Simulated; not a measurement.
## A series of single points on Ca

System: Ca (1 atom in the cell).
Method: Kohn-Sham DFT of a periodic cell, PBE, all-electron LAPW, scalar-relativistic, no spin polarisation.

The 7 runs differ only in the geometry, by an even scaling of the cell at fixed fractional positions. The structure derives from an entry of the Crystallography Open Database.

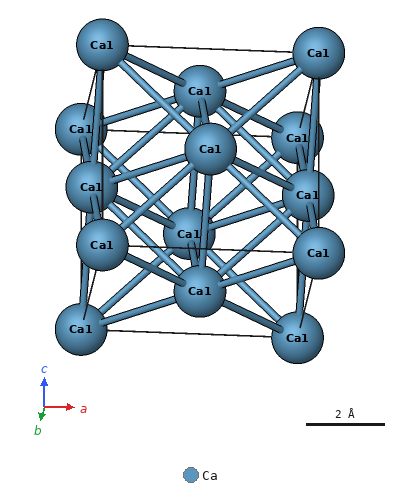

Figure 1. The structure of run 4 (ball-and-stick view of the cell 4 times as large as that of the calculation, set on its symmetry axes, seen at an oblique angle; atoms are numbered from 1 in the order of the input).

## Input of run 4
```yaml
crystal:
  lattice:
    - [0.0, 2.7942, 2.7942]
    - [2.7942, 0.0, 2.7942]
    - [2.7942, 2.7942, 0.0]
  atoms:
    - { symbol: Ca, position: [0.0, 0.0, 0.0] }
kpoints:
  mp_grid: { grid: [8, 8, 8] }
scf:
  occupations: { method: fermi_dirac, width: 0.05 }
hamiltonian:
  xc: pbe
  pseudopotentials: { kind: all_electron, lapw: { basis_error: 0.0005 } }
output:
  forces: true
  stress: true
  eigenvalues: true
```

Command:
```bash
dft run input.yaml --threads 1 --pin off --max-ram 2560MiB --backend cpu --events-out ev --progress --plain --runs-dir out
```

Run 5 differs from it as follows:
```diff
-    - [0.0, 2.7942, 2.7942]
-    - [2.7942, 0.0, 2.7942]
-    - [2.7942, 2.7942, 0.0]
+    - [0.0, 2.8127051751, 2.8127051751]
+    - [2.8127051751, 0.0, 2.8127051751]
+    - [2.8127051751, 2.8127051751, 0.0]
```

## Results, with one run withheld

```csv
run,volume per atom (Å³),"free energy per atom, from the lowest run given (meV)",pressure (GPa)
1,41.014,1.65,0.50
2,41.886,0.00,0.12
3,42.759,0.34,−0.24
4,43.632,2.50,−0.56
5,44.504,?,?
6,45.377,11.74,−1.12
7,46.250,18.53,−1.36
```

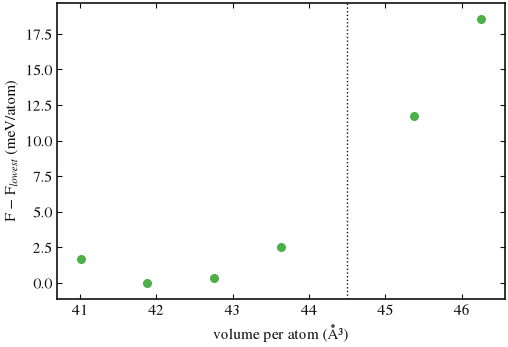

Figure 2. Free energy per atom of the runs given; the dotted line marks run 5.

What should run 5 give?

A cubic polynomial in V^(−2/3) (the Birch–Murnaghan form), fitted to the 6 runs given, misses them by at most 0.01 meV per atom. With x = V^(−2/3) − 0.08095 Å⁻², it reads F = 1.8154 − 2412.9 x + 7.6478e+05 x² − 3.6728e+06 x³ (meV per atom). At run 5 it gives 6.35 meV per atom, and the run itself gives 6.36. The slope of the fit gives a pressure −dF/dV of −0.85 GPa there, and the run prints −0.85 GPa. The fit has its minimum at 42.165 Å³ per atom, where V d²F/dV² gives 17.2 GPa: the bulk modulus at this level, since symmetry fixes the shape and the positions.

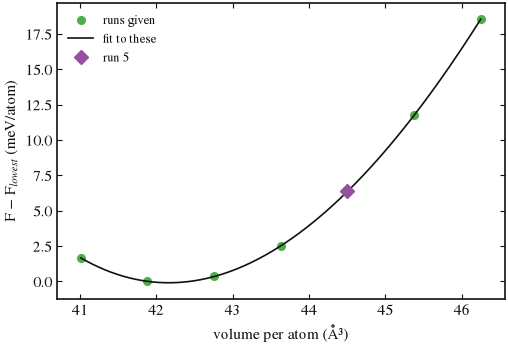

Figure 3. The fit and the withheld run.

## Output, shortened to warnings, some set-up lines, iterations and results (run 5)
```
Basis set: ecut = 85.48087855043464 eV, 65 PW (Γ), exchange–correlation at level 2
Symmetry: 48 space group operations
k-points: 29 of 512
Initial density: superposition of atomic densities (chi_scale 0.1, normalization cell)
[...]
SCF iter   1: F=—  HF=-18514.462940 eV  |F-HF|=—  |Δ(HF+E_count)|=         —  Δρ=3.23e-3  dr2=8.69e-3  ethr=8.72e-5  ⟨swp⟩=3.1  Hψ=2067  notcnv=0
SCF iter   2: F=—  HF=-18514.465583 eV  |F-HF|=—  |Δ(HF+E_count)|=   2.64e-3  Δρ=2.58e-3  dr2=5.78e-3  ethr=8.69e-5  ⟨swp⟩=2.0  Hψ=820  notcnv=0
SCF iter   3: F=—  HF=-18514.468345 eV  |F-HF|=—  |Δ(HF+E_count)|=   2.76e-3  Δρ=6.42e-4  dr2=3.72e-4  ethr=3.72e-6  ⟨swp⟩=2.0  Hψ=1350  notcnv=0
SCF iter   4: F=—  HF=-18514.468416 eV  |F-HF|=—  |Δ(HF+E_count)|=   7.15e-5  Δρ=3.21e-5  dr2=8.30e-7  ethr=3.72e-6  ⟨swp⟩=2.0  Hψ=824  notcnv=0
SCF iter   5: F=-18514.468419 eV  HF=-18514.468419 eV  |F-HF|=2.02e-8  |Δ(HF+E_count)|=   2.70e-6  Δρ=5.73e-6  dr2=2.74e-8  ethr=8.30e-9  ⟨swp⟩=2.9  Hψ=853  notcnv=0
SCF 1 converged in 5 iterations: F = -18514.468419 eV  dr2 = 2.74e-8
the search or the solves at the SCF's close seem to have found levels that the self-consistency loop had missed (the run counts 1). By its estimate they hold under 1e-12 electrons; where the run keeps them, the occupations were computed again with them
SCF converged after 5 iterations
Free energy (F): -18514.468419 eV
Harris-Foulkes:  -18514.468419 eV  (|F-HF|=2.02e-8)
Internal energy: -18514.456172 eV  (E = F + TS)
E sigma→0 (E₀):  -18514.462295 eV
Entropy (-TS):   -0.012247 eV (-12.247 meV/atom)
Fermi energy:    4.813419 eV
--- Per-component energies (eV) ---
  E_band       = -177.053862
  E_kinetic    = 18658.103485
  E_xc         = -982.839347
  E_electrostatic = -36189.720309  (all electrons and nuclei)
  E_smearing   = -0.012247  (= −TS)
  E_closure    = 0.000000  (closes the sum)
  E_atoms      = -18512.560587  (free atoms, spherical and without spin; not in F)
  Σ components = -18514.468419   (vs F -18514.468419, Δ=0.00e0)
  Basis errors (estimates in eV, not in F): energy 1.6e-4 per atom: plane waves 1.6e-4 (7.9e-5 summed), levels above the bands 9.5e-30, relativity 1.9e-9, radial functions 3.2e-6, core shells 4.0e-11; eigenvalues (radial functions only) 6.0e-7; not estimated: angular momenta, meshes, grids; target …
--- Forces (eV/Å), atoms counted from 1 ---
  atom   1  Ca    -0.00000000    -0.00000000    -0.00000000
  max |Σ_I F_I| component: 1.08e-32 eV/Å
--- Stress (GPa, compression-positive) ---
       -0.851186       0.000000       0.000000
        0.000000      -0.851186      -0.000000
        0.000000      -0.000000      -0.851186
  P = ⅓ Tr σ = -0.8512 GPa (-8.512 kbar)
```

Cost: 7 timed runs behind this (PBE single point) needed 0.97 to 1.5 s of wall time each (median 1 s), on one thread of Arm Neoverse V2. The hosts were shared, so the times are rough. The program was a development build.
